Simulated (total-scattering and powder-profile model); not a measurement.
# When intensities mislead: texture in ZnCr₂S₄

ZnCr₂S₄ (space group Imma, No. 74), a = 7.105 Å, b = 7.222 Å and c = 9.721 Å (computed by DFT). The lines were simulated for Cu Kα₁ radiation, once for crystallites that point in all directions alike and once for a sample with a preferred orientation. Lines that stand closer than their width are drawn as one, and each pattern is scaled to its own strongest.

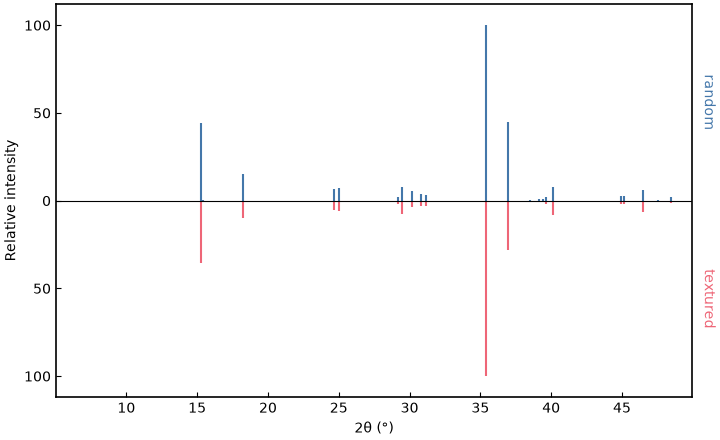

(004) at 37.0° changes most, from 45 % to 28 % of the strongest peak. The texture follows the March–Dollase function with parameter 0.7, under 1: crystallites lie mostly with (111) planes parallel to the sample's surface, as plates do, and reflections of planes near to them gain. Positions don't change, so such a pattern still fits the lattice but not the intensities that the structure alone would give.
